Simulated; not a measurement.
## The vacancy V_Al in Al2O3 (R-3c) at charge −1

One charge state (−1) of a vacancy in Al2O3 (R-3c), run in a cell of 80 host atoms with 1 Al taken out.

Main program and level: unnamed code; plane-wave PAW DFT, PBEsol; relaxation and single points of a defect supercell at fixed charge in a uniform background.

### Step 1. Set-up

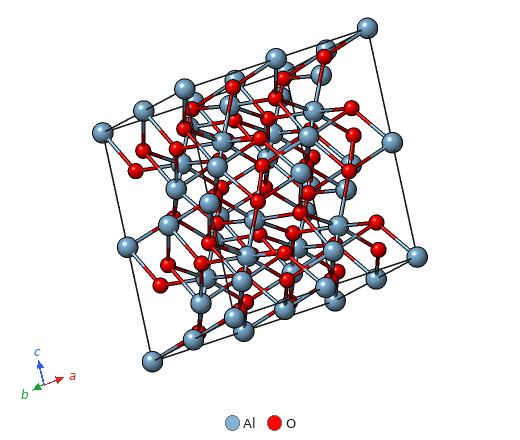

Start, viewed slightly off an axis; aluminium light blue, oxygen red. Bonds to atoms that aren't drawn are left out. Some periodic images of atoms are drawn too.

The cell holds 79 atoms: 31 Al and 48 O. Cell: a = 10.280 Å, b = 10.280 Å, c = 10.280 Å, α = 55.3°, β = 55.3°, γ = 55.3°. It derives from Al2O3 (space group R-3c). Nearest the centre at fractional (0.426, 0.426, 0.426): O25 at 1.86 Å, O19 at 1.86 Å, O48 at 1.86 Å, O17 at 1.97 Å, O24 at 1.97 Å, O46 at 1.97 Å, Al1 at 2.66 Å, Al32 at 2.80 Å. The cell carries charge −1.

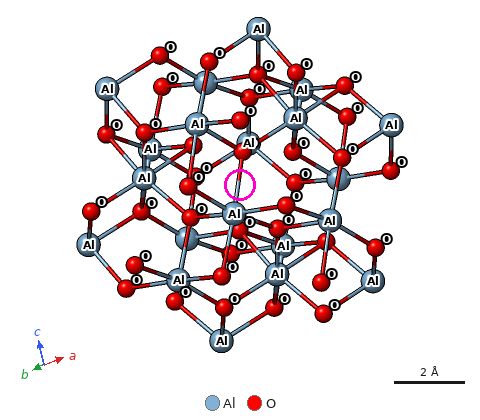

The atoms within 5 Å of the centre. A ring marks the centre wherever it is empty.

Coordinates:

```xyz
79
Lattice="4.7739 2.7562 8.6765 -4.7739 2.7562 8.6765 0.0000 -5.5124 8.6765" Properties=species:S:1:pos:R:3 pbc="T T T"
Al    0.0000    0.0000    8.4326
Al    0.0000    0.0000    1.9252
Al    0.0000    0.0000    4.5822
O     0.9268   -1.3781    5.4228
O     1.6569    0.1136    7.5920
O    -1.6569   -0.1136    5.4228
O     0.7301    1.4917    5.4228
O    -0.7301   -1.4917    7.5920
O    -0.9268    1.3781    7.5920
Al    0.0000   -2.7562   12.7708
Al    0.0000   -2.7562   15.4279
Al    0.0000   -2.7562    6.2634
Al    0.0000   -2.7562    8.9205
O     0.9268   -4.1343    9.7611
O     1.6569   -2.6426   11.9302
O    -1.6569   -2.8698    9.7611
O     0.7301   -1.2645    9.7611
O    -0.7301   -4.2479   11.9302
O    -0.9268   -1.3781   11.9302
Al   -2.3869    1.3781   12.7708
Al   -2.3869    1.3781   15.4279
Al   -2.3869    1.3781    6.2634
Al   -2.3869    1.3781    8.9205
O    -1.4601    0.0000    9.7611
O    -0.7301    1.4917   11.9302
O    -4.0438    1.2645    9.7611
O    -1.6569    2.8698    9.7611
O    -3.1170   -0.1136   11.9302
O    -3.3137    2.7562   11.9302
Al   -2.3869   -1.3781   17.1091
Al   -2.3869   -1.3781   19.7662
Al   -2.3869   -1.3781   10.6017
Al   -2.3869   -1.3781   13.2588
O    -1.4601   -2.7562   14.0994
O    -0.7301   -1.2645   16.2685
O    -4.0438   -1.4917   14.0994
O    -1.6569    0.1136   14.0994
O    -3.1170   -2.8698   16.2685
O    -3.3137    0.0000   16.2685
Al    2.3869    1.3781   12.7708
Al    2.3869    1.3781   15.4279
Al    2.3869    1.3781    6.2634
Al    2.3869    1.3781    8.9205
O     3.3137    0.0000    9.7611
O     4.0438    1.4917   11.9302
O     0.7301    1.2645    9.7611
O     3.1170    2.8698    9.7611
O     1.6569   -0.1136   11.9302
O     1.4601    2.7562   11.9302
Al    2.3869   -1.3781   17.1091
Al    2.3869   -1.3781   19.7662
Al    2.3869   -1.3781   10.6017
Al    2.3869   -1.3781   13.2588
O     3.3137   -2.7562   14.0994
O     4.0438   -1.2645   16.2685
O     0.7301   -1.4917   14.0994
O     3.1170    0.1136   14.0994
O     1.6569   -2.8698   16.2685
O     1.4601    0.0000   16.2685
Al    0.0000    2.7562   17.1091
Al    0.0000    2.7562   19.7662
Al    0.0000    2.7562   10.6017
Al    0.0000    2.7562   13.2588
O     0.9268    1.3781   14.0994
O     1.6569    2.8698   16.2685
O    -1.6569    2.6426   14.0994
O     0.7301    4.2479   14.0994
O    -0.7301    1.2645   16.2685
O    -0.9268    4.1343   16.2685
Al    0.0000    0.0000   21.4474
Al    0.0000    0.0000   24.1045
Al    0.0000    0.0000   14.9400
Al    0.0000    0.0000   17.5970
O     0.9268   -1.3781   18.4376
O     1.6569    0.1136   20.6068
O    -1.6569   -0.1136   18.4376
O     0.7301    1.4917   18.4376
O    -0.7301   -1.4917   20.6068
O    -0.9268    1.3781   20.6068
```

Screening for the image-charge correction: ε∞ = (3.30, 3.30, 3.26), ε0 = (9.72, 9.72, 11.81), from a response run on this crystal (DFPT, PBEsol) at that run's own cell.

The cell's shortest repeat is 9.5 Å.

### Step 2. Geometry, PBEsol

Each atom starts 0.05 Å or so off its site in a random direction: a symmetric start keeps its symmetry, and would miss off-centre moves and Jahn–Teller distortions. Forces are taken at one point at (¼, ¼, ¼). The cell holds 1 electron more than the neutral one, with a uniform background that keeps it neutral on the whole.

Contents of qm1.relax/input.yaml:

```yaml
crystal:
  lattice:
    - [2.38693371, 1.37809682, 4.33826903]
    - [-2.38693371, 1.37809682, 4.33826903]
    - [0.0, -2.75619364, 4.33826903]
  atoms:
    - { symbol: Al, position: [0.64792089, 0.64792089, 0.64792089] }
    - { symbol: Al, position: [0.85207911, 0.85207911, 0.85207911] }
    - { symbol: Al, position: [0.14792089, 0.14792089, 0.14792089] }
    - { symbol: Al, position: [0.35207911, 0.35207911, 0.35207911] }
    - { symbol: O, position: [0.44414023, 0.05585977, 0.75] }
    - { symbol: O, position: [0.94414023, 0.25, 0.55585977] }
    - { symbol: O, position: [0.05585977, 0.75, 0.44414023] }
    - { symbol: O, position: [0.75, 0.44414023, 0.05585977] }
    - { symbol: O, position: [0.25, 0.55585977, 0.94414023] }
    - { symbol: O, position: [0.55585977, 0.94414023, 0.25] }
  supercell: [2, 2, 2]
  defects: [{ vacancy: 1 }]
total_charge: -1
basis:
  ecutwfc: 420
  xc_grid: 2
hamiltonian:
  xc: pbesol
kpoints:
  mp_grid: { grid: [1, 1, 1], shift: [0.25, 0.25, 0.25] }
scf:
  occupations: { method: fixed }
  max_iter: 60
output:
  forces: true
  charged_corrections: { epsilon: [3.3, 3.3, 3.26], static_epsilon: [9.72, 9.72, 11.81] }
relax:
  f_tol: 0.02
  max_steps: 80
  random_displacement: { amplitude: 0.05, seed: 9088 }
checkpoint:
  write: "../qm1.relax.run"
  compress: false
  write_wavefunctions: true
  write_every: 100000
```

Launch:

```
$ dft run input.yaml --threads 8 --pin off --max-ram 22609MiB --backend cpu --events-out ev --progress --plain --runs-dir out
```

Numbers of over 12 decimals in the logs are rounded to 6 here.

Output:

```text
[... repeated set-up lines and file paths are left out, and long positions are rounded to six places ...]
Engine: dft, aarch64-unknown-linux-gnu
Pseudopotentials: kind: paw
Pseudopotential: Al, paw, valence charge 3, recommended cutoff 420 eV (normal), Al.paw
Pseudopotential: O, paw, valence charge 6, recommended cutoff 420 eV (normal), O.paw
Functional definition: PBEsol
  exchange = pbesol_x
  correlation = pbesol_c
Crystal: 79 atoms, lattice volume = 684.980 Å³
Basis set: ecut = 420 eV, 13367 PW (Γ), exchange–correlation on 144×144×144 points (8 copies of the dense FFT grid, shifted against one another)
Bands: 270, of which v1, the nominal top of the filled ones, is band 191 counted from 1 (190 counted from 0)
Symmetry: 1 space group operations
k-points: 1
Non-local potential: Al, projectors of the file, l = 0: 2, l = 1: 2, l = 2: 1
Non-local potential: O, projectors of the file, l = 0: 2, l = 1: 2, l = 2: 1
PAW form: soft (Blöchl's): semilocal exchange-correlation on the pseudo side does not see the compensation charge
PAW frozen core: Al, regenerated for the run's functional, and the local potential with it (the file was generated under x = pbe(κ = 0.804, μ = 0.219515), c = pbe(β = 0.066725))
PAW frozen core: O, regenerated for the run's functional, and the local potential with it (the file was generated under x = pbe(κ = 0.804, μ = 0.219515), c = pbe(β = 0.066725))
PAW one-centre angular grid: Al, 110 points (default); XC on 64 Gauss nodes
PAW one-centre angular grid: O, 110 points (default); XC on 64 Gauss nodes
Initial density: superposition of atomic densities (neutral atoms scaled as one to the charged cell's electrons: chi_scale 0, normalization atom), corrected by the library's trained network
Initial wavefunctions: pseudopotential atomic-orbital guess
Functional: x = pbesol(κ = 0.804, μ = 0.123457), c = pbesol(β = 0.046)
SCF iter   1: F=—  HF=-43283.513027 eV  |F-HF|=—  |Δ(HF+E_count)|=         —  Δρ=2.92e-2  dr2=6.02e0  ethr=1.77e-3  ⟨swp⟩=6.0  Hψ=1050  notcnv=0  defer=77
preconditioner: auto → Resta (q_TF=auto, 2.475 Å⁻¹)  ε∞=3.6  [insulator: Δε(μ)=0.101 eV  Ē_g=17.161 eV  n_scr=174 (ndim 8)  ℏωp=27.7 eV  f_vac=0.001  ε∞_Penn≈3.6]
SCF iter   2: F=—  HF=-43284.037746 eV  |F-HF|=—  |Δ(HF+E_count)|=   5.25e-1  Δρ=4.38e-2  dr2=1.56e1  ethr=1.58e-3  ⟨swp⟩=2.0  Hψ=451  notcnv=0  defer=77  recentre
SCF iter   3: F=—  HF=-43283.014777 eV  |F-HF|=—  |Δ(HF+E_count)|=    1.02e0  Δρ=2.40e-2  dr2=4.87e0  ethr=1.58e-3  ⟨swp⟩=2.0  Hψ=429  notcnv=0  defer=77
SCF iter   4: F=—  HF=-43282.626396 eV  |F-HF|=—  |Δ(HF+E_count)|=   3.88e-1  Δρ=1.70e-2  dr2=2.26e0  ethr=1.28e-3  ⟨swp⟩=2.0  Hψ=202  notcnv=0  defer=77
SCF iter   5: F=—  HF=-43282.611296 eV  |F-HF|=—  |Δ(HF+E_count)|=   1.51e-2  Δρ=2.32e-2  dr2=4.56e0  ethr=5.91e-4  ⟨swp⟩=2.0  Hψ=283  notcnv=0  defer=76
SCF iter   6: F=—  HF=-43282.506869 eV  |F-HF|=—  |Δ(HF+E_count)|=   1.04e-1  Δρ=1.73e-2  dr2=2.28e0  ethr=5.91e-4  ⟨swp⟩=2.0  Hψ=196  notcnv=0  defer=75
SCF iter   7: F=—  HF=-43282.464695 eV  |F-HF|=—  |Δ(HF+E_count)|=   4.22e-2  Δρ=1.09e-2  dr2=8.95e-1  ethr=5.91e-4  ⟨swp⟩=1.0  Hψ=195  notcnv=0  defer=75
SCF iter   8: F=—  HF=-43282.540683 eV  |F-HF|=—  |Δ(HF+E_count)|=   7.60e-2  Δρ=2.36e-2  dr2=4.68e0  ethr=2.34e-4  ⟨swp⟩=2.0  Hψ=196  notcnv=0  defer=75  recentre
SCF iter   9: F=—  HF=-43282.465704 eV  |F-HF|=—  |Δ(HF+E_count)|=   7.50e-2  Δρ=8.64e-3  dr2=5.84e-1  ethr=2.34e-4  ⟨swp⟩=2.0  Hψ=196  notcnv=0  defer=75
SCF iter  10: F=—  HF=-43282.494735 eV  |F-HF|=—  |Δ(HF+E_count)|=   2.90e-2  Δρ=1.41e-2  dr2=1.80e0  ethr=1.53e-4  ⟨swp⟩=2.0  Hψ=196  notcnv=0  defer=75  recentre
SCF iter  11: F=—  HF=-43282.466666 eV  |F-HF|=—  |Δ(HF+E_count)|=   2.81e-2  Δρ=9.68e-3  dr2=8.17e-1  ethr=1.53e-4  ⟨swp⟩=1.0  Hψ=278  notcnv=0  defer=75
SCF iter  12: F=—  HF=-43282.451860 eV  |F-HF|=—  |Δ(HF+E_count)|=   1.48e-2  Δρ=8.94e-3  dr2=5.99e-1  ethr=1.53e-4  ⟨swp⟩=1.0  Hψ=195  notcnv=0  defer=75
SCF iter  13: F=—  HF=-43282.439053 eV  |F-HF|=—  |Δ(HF+E_count)|=   1.28e-2  Δρ=4.92e-3  dr2=1.96e-1  ethr=1.53e-4  ⟨swp⟩=2.0  Hψ=196  notcnv=0  defer=75
SCF iter  14: F=—  HF=-43282.435403 eV  |F-HF|=—  |Δ(HF+E_count)|=   3.65e-3  Δρ=1.60e-3  dr2=2.19e-2  ethr=5.12e-5  ⟨swp⟩=1.0  Hψ=195  notcnv=0  defer=75
SCF iter  15: F=—  HF=-43282.441341 eV  |F-HF|=—  |Δ(HF+E_count)|=   5.94e-3  Δρ=5.17e-3  dr2=2.38e-1  ethr=5.75e-6  ⟨swp⟩=2.0  Hψ=341  notcnv=0  defer=76  recentre
SCF iter  16: F=—  HF=-43282.434898 eV  |F-HF|=—  |Δ(HF+E_count)|=   6.44e-3  Δρ=8.28e-4  dr2=6.13e-3  ethr=5.75e-6  ⟨swp⟩=2.0  Hψ=205  notcnv=0  defer=75
SCF iter  17: F=—  HF=-43282.435302 eV  |F-HF|=—  |Δ(HF+E_count)|=   4.04e-4  Δρ=2.06e-4  dr2=3.55e-4  ethr=1.60e-6  ⟨swp⟩=1.0  Hψ=195  notcnv=0  defer=75
SCF iter  18: F=—  HF=-43282.435327 eV  |F-HF|=—  |Δ(HF+E_count)|=   2.48e-5  Δρ=5.16e-4  dr2=2.23e-3  ethr=9.28e-8  ⟨swp⟩=2.0  Hψ=344  notcnv=0  defer=75
SCF iter  19: F=—  HF=-43282.435295 eV  |F-HF|=—  |Δ(HF+E_count)|=   3.27e-5  Δρ=1.88e-4  dr2=2.92e-4  ethr=9.28e-8  ⟨swp⟩=1.0  Hψ=195  notcnv=0  defer=75
SCF iter  20: F=—  HF=-43282.435298 eV  |F-HF|=—  |Δ(HF+E_count)|=   3.49e-6  Δρ=2.44e-4  dr2=4.97e-4  ethr=7.65e-8  ⟨swp⟩=1.0  Hψ=195  notcnv=0  defer=75
SCF iter  21: F=—  HF=-43282.435289 eV  |F-HF|=—  |Δ(HF+E_count)|=   9.45e-6  Δρ=4.78e-5  dr2=1.44e-5  ethr=7.65e-8  ⟨swp⟩=1.0  Hψ=195  notcnv=0  defer=75
SCF iter  22: F=-43282.435286 eV  HF=-43282.435288 eV  |F-HF|=2.87e-6  |Δ(HF+E_count)|=   1.90e-7  Δρ=2.64e-5  dr2=4.03e-6  ethr=2.62e-9  ⟨swp⟩=3.0  Hψ=611  notcnv=0
SCF 1 converged in 22 iterations: F = -43282.435286 eV  dr2 = 4.03e-6
  greatest PAW one-centre occupation: 0.864 electrons in one spin orbital (limit 2), on the O atom at site 24 (counted from 0), in its partial waves of l = 0
relax step   1: F+E_penalty+E_count = -43282.43528558 eV  Δ(F+E_penalty+E_count) = +0.000e0 eV  max|allowed force component| = 3.521e0 eV/Å  Δτ_max = 0.0000 Å  (22 SCF iters, dr2 threshold 1.00e-5 eV, accepted)
[... the SCF cycles and remarks between the steps are left out from here to the last step ...]
relax step   2: F+E_penalty+E_count = -43284.54400760 eV  Δ(F+E_penalty+E_count) = -2.109e0 eV  max|allowed force component| = 2.688e0 eV/Å  Δτ_max = 0.1075 Å  (20 SCF iters, dr2 threshold 1.00e-4 eV, accepted)
relax step   3: F+E_penalty+E_count = -43285.81428357 eV  Δ(F+E_penalty+E_count) = -1.270e0 eV  max|allowed force component| = 2.349e-1 eV/Å  Δτ_max = 0.1554 Å  (19 SCF iters, dr2 threshold 1.00e-4 eV, accepted)
relax step   4: F+E_penalty+E_count = -43285.84034422 eV  Δ(F+E_penalty+E_count) = -2.606e-2 eV  max|allowed force component| = 9.044e-2 eV/Å  Δτ_max = 0.0232 Å  (16 SCF iters, dr2 threshold 3.45e-6 eV, accepted)
relax step   5: F+E_penalty+E_count = -43285.84258273 eV  Δ(F+E_penalty+E_count) = -2.239e-3 eV  max|allowed force component| = 5.277e-2 eV/Å  Δτ_max = 0.0114 Å  (15 SCF iters, dr2 threshold 5.11e-7 eV, accepted)
relax step   6: F+E_penalty+E_count = -43285.84379236 eV  Δ(F+E_penalty+E_count) = -1.210e-3 eV  max|allowed force component| = 6.736e-3 eV/Å  Δτ_max = 0.0047 Å  (11 SCF iters, dr2 threshold 4.13e-7 eV, accepted)
iter 1 solved again at ethr=7.39e-11 eV; its pass at ethr=3.10e-3 eV (dr2=2.82e-7 eV) is discarded
SCF iter   1: F=—  HF=-43285.843737 eV  |F-HF|=—  |Δ(HF+E_count)|=         —  Δρ=5.78e-6  dr2=2.79e-7  ethr=7.39e-11  ⟨swp⟩=1.0  Hψ=614  notcnv=0  defer=75
SCF iter   2: F=—  HF=-43285.843793 eV  |F-HF|=—  |Δ(HF+E_count)|=   5.58e-5  Δρ=3.12e-5  dr2=8.76e-6  ethr=7.30e-11  ⟨swp⟩=3.0  Hψ=376  notcnv=0  defer=75
SCF iter   3: F=—  HF=-43285.843793 eV  |F-HF|=—  |Δ(HF+E_count)|=   1.46e-7  Δρ=2.92e-5  dr2=7.51e-6  ethr=7.30e-11  ⟨swp⟩=2.0  Hψ=343  notcnv=0  defer=75
SCF iter   4: F=—  HF=-43285.843793 eV  |F-HF|=—  |Δ(HF+E_count)|=   1.28e-7  Δρ=6.05e-6  dr2=3.23e-7  ethr=7.30e-11  ⟨swp⟩=2.0  Hψ=196  notcnv=0  defer=75
SCF iter   5: F=—  HF=-43285.843793 eV  |F-HF|=—  |Δ(HF+E_count)|=   1.87e-8  Δρ=8.18e-6  dr2=6.63e-7  ethr=7.30e-11  ⟨swp⟩=2.0  Hψ=196  notcnv=0  defer=75
SCF iter   6: F=-43285.843793 eV  HF=-43285.843793 eV  |F-HF|=3.24e-9  |Δ(HF+E_count)|=   2.28e-8  Δρ=6.83e-7  dr2=3.95e-9  ethr=2.62e-11  ⟨swp⟩=3.0  Hψ=633  notcnv=0
SCF 7 converged in 6 iterations: F = -43285.843793 eV  dr2 = 3.95e-9
relax step   7: F+E_penalty+E_count = -43285.84379260 eV  Δ(F+E_penalty+E_count) = -2.334e-7 eV  max|allowed force component| = 6.644e-3 eV/Å  Δτ_max = 0.0000 Å  (6 SCF iters, accepted)
NSCF: frozen V_eff on 1 k-points
the band table was solved once a step of the walk had ended and its energy, with any forces and stress, was formed, with the checks that follow a solve (1415 applications of the Hamiltonian). They found nothing against the state; [...]
SCF converged after 6 iterations
Free energy (F): -43285.843793 eV
Harris-Foulkes:  -43285.843793 eV  (|F-HF|=3.24e-9)
Internal energy: -43285.843793 eV  (E = F + TS)
E sigma→0 (E₀):  -43285.843793 eV
Fermi energy:    7.510236 eV
--- Per-component energies (eV) ---
  E_band       = 357.683295
  E_kinetic    = 9405.193908
  E_local      = -16073.836835  (includes V_loc(G=0)·N_el)
  E_nonlocal   = 2609.319530
  E_hartree    = 5896.616651
  E_xc         = -4810.027703
  E_vxc        = -5514.685331  (∫ρ·V_xc dr)
  E_paw        = -21440.653819  (= ΣΔE_a)
  E_vpaw       = -1861.662987  (= ΣTr[D̂ρ^β])
  E_aug_tail   = 0.121017  (compensation charges beyond the density's cutoff)
  E_ewald      = -18874.863670
  E_core_change = 2.287129  (= ΣΔE_core)
  E_smearing   = -0.000000  (= −TS)
  E_closure    = 0.000000  (closes the sum)
  E_deformation_potential = -18.217051  (in the stress; not in F)
  Σ components = -43285.843793   (vs F -43285.843793, Δ=0.00e0)
--- Forces (eV/Å), atoms counted from 1 ---
  atom   1  Al     0.00155829    -0.00025800     0.00664429
  atom   2  Al    -0.00211430     0.00034758    -0.00268399
  [... 14 atoms left out ...]
  atom  17  O     -0.00232929     0.00022345     0.00041047
  [... 1 atom left out ...]
  atom  19  O      0.00158642     0.00111376     0.00220856
  [... 4 atoms left out ...]
  atom  24  O     -0.00130044    -0.00156667     0.00366631
  atom  25  O     -0.00282178    -0.00212029     0.00182839
  [... 6 atoms left out ...]
  atom  32  Al    -0.00255391    -0.00043455    -0.00514727
  [... 13 atoms left out ...]
  atom  46  O     -0.00077622     0.00052989     0.00084057
  [... 1 atom left out ...]
  atom  48  O      0.00087534     0.00094955     0.00072196
  [... 3 atoms left out ...]
  atom  52  Al     0.00470729     0.00052029     0.00402089
  [... 9 atoms left out ...]
  atom  62  Al    -0.00022620     0.00131109    -0.00271046
  [... 17 atoms left out ...]
  max |Σ_I F_I| component: 1.23e-5 eV/Å
--- Charged-cell corrections in eV (Makov–Payne, q = -1.000 e, ε = [9.720, 9.720, 11.810]) ---
  F (periodic)     = -43285.843793  (uncorrected; the corrections below are reported, never added to it)
  E_corr1          = +0.227441  (monopole, q²α_M/2ε̄L, of the cell on which ε is isotropic)
  F Makov-Payne    = -43285.616351  (F + E_corr1; no measured alignment; for a localised charge, not one spread in a band: unchecked)
  no potential alignment in this run, which stands beside a crystal: run the host's input off dft write-host-input, and read the two finished runs by dft place-levels (neither reads a slab, a wire or a sheet, whose cell leaves a vacuum)
--- Band table (eV) ---
  k-point 0: bands = ["-11.8386", "-11.3089", "-10.9078", "-10.8864", [... 262 left out ...] "20.2751", "20.3234", "20.3764", "20.4363"]
--- Relaxed structure (7 steps of the walk, 7 accepted, 0 SCFs on fresh bases) ---
  F+E_penalty+E_count = -43285.84379260 eV   max|allowed force component| = 6.644e-3 eV/Å
  atoms:
    - { symbol: Al, position: [0.329474, 0.330318, 0.329865] }
    - { symbol: Al, position: [0.073692, 0.074488, 0.074068] }
    [... 14 atoms left out ...]
    - { symbol: O, position: [0.369609, 0.209259, 0.532317] }
    [... 1 atom left out ...]
    - { symbol: O, position: [0.260937, 0.476463, 0.641690] }
    [... 4 atoms left out ...]
    - { symbol: O, position: [0.208440, 0.532747, 0.370000] }
    - { symbol: O, position: [0.475667, 0.642096, 0.261326] }
    [... 6 atoms left out ...]
    - { symbol: Al, position: [0.087809, 0.568811, 0.565887] }
    [... 13 atoms left out ...]
    - { symbol: O, position: [0.531935, 0.370427, 0.208851] }
    [... 1 atom left out ...]
    - { symbol: O, position: [0.641282, 0.261762, 0.476041] }
    [... 3 atoms left out ...]
    - { symbol: Al, position: [0.565448, 0.088606, 0.568390] }
    [... 9 atoms left out ...]
    - { symbol: Al, position: [0.568005, 0.566306, 0.088172] }
    [... 17 atoms left out ...]
```

The job ended after 47 s (8 threads of Arm Neoverse V2, shared host; peak memory 1.4 GiB; 5.6 min of CPU time).

Relaxation path:

```tsv
step	energy less that of the first step (eV)	largest force component (eV/Å)
1	0.0000	3.5211
2	-2.1087	2.6880
3	-3.3790	0.2349
4	-3.4051	0.0904
5	-3.4073	0.0528
6	-3.4085	0.0067
7	-3.4085	0.0066
```

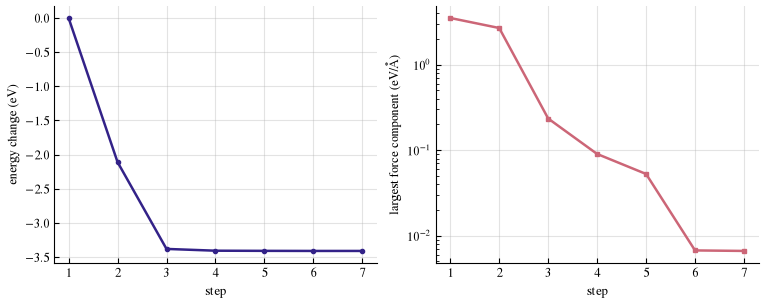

Energy and largest force along the relaxation.

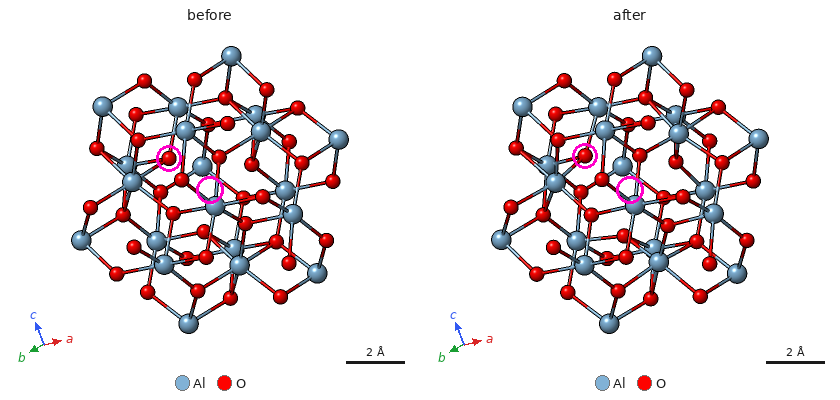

Before and after: the atoms that start within 5 Å of the centre. O19, which moves most, is ringed if it is among them. A ring with no atom in it marks the empty centre.

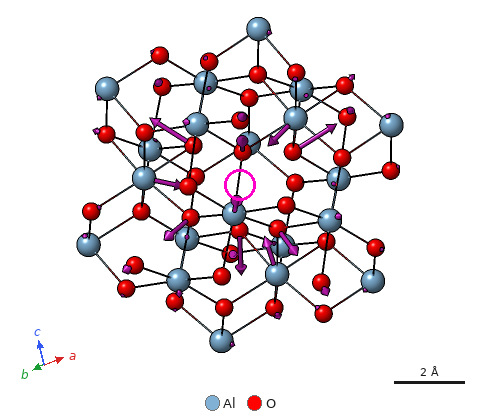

Displacements in the relaxation from the typed sites near the centre, exaggerated, the mean shift taken out; the longest in the cell stands for 0.16 Å. A ring marks the centre wherever it is empty.

The atoms that moved most (Å, from the sites as typed, ahead of the random displacement, the mean shift of all atoms taken out):

```tsv
atom	dx	dy	dz	length
O19	-0.098	-0.127	0.035	0.164
O25	-0.061	0.148	0.035	0.164
O48	0.159	-0.022	0.035	0.164
Al1	0.000	0.000	0.154	0.154
O24	-0.084	0.003	-0.120	0.147
O17	0.039	-0.074	-0.120	0.147
O46	0.045	0.071	-0.120	0.146
Al32	0.095	0.068	0.005	0.117
```

The largest force component ends at 0.0066 eV/Å, within the tolerance of 0.02 eV/Å. The energy fell by 3.41 eV, counted from the randomly displaced start.

The atoms nearest to the centre after the run:

```tsv
atom	distance (Å)
O48	2.017
O25	2.022
O19	2.023
O46	2.116
O17	2.116
O24	2.120
Al1	2.503
Al52	2.681
Al62	2.684
Al32	2.687
```

(Part 1 of 2 ends here.)

[Logs are printed without paths, hosts, clocks, repeated set-up lines and the standing remarks that a program may print on its own settings, such as how far it seeks lower states.]

[Hosts, paths, dates, database ids (printed as entryN), source tags and the programs' standing remarks are cut or masked in the printed files.]

[A defect's name tells the site on which it was built; relaxed atoms can leave that site.]

[For some hosts the program warned that the k-mesh of the response run may be too coarse for force constants and the static dielectric constant; such warnings are not shown here.]
